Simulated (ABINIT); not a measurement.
# KI: electron bands

KI, cubic, space group Pm3̄m (No. 221), with a = 4.291 Å. The bands below were taken from an LDA calculation by ABINIT (a plane-wave cutoff of 871 eV). Dots are the computed points. Zero is the top of the valence band.

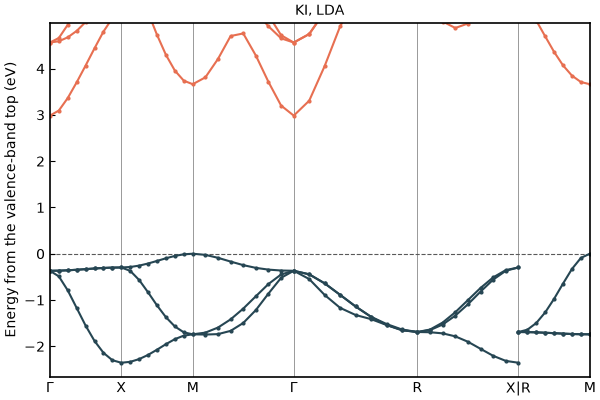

**Where on the path does the valence band peak?** At M.

**Where does the lowest empty state lie?** At Γ.

**Is the gap on this path direct, and how large is it?** Indirect, 2.98 eV; the smallest vertical gap is 3.35 eV.

Gaps from LDA tend to fall short of measured ones, often by a third or more. Spin–orbit coupling is left out; with I in the crystal it would split and shift some of these bands, gaps included. This is not the usual form of KI, which has the space group Fm3̄m.

Wall times in the study that this comes from, which may hold more runs than are used here (ABINIT, LDA, KI, 2 atoms, cutoff 32 Ha), all on 1 thread of Arm Neoverse V2, shared host:

| run | k-mesh | wall time |
| --- | --- | --- |
| SCF | 6×6×6 | 26 s |
| bands | – | 58 s |

Each time is that of one step. Some steps read the files of earlier runs, which need not all be listed here.
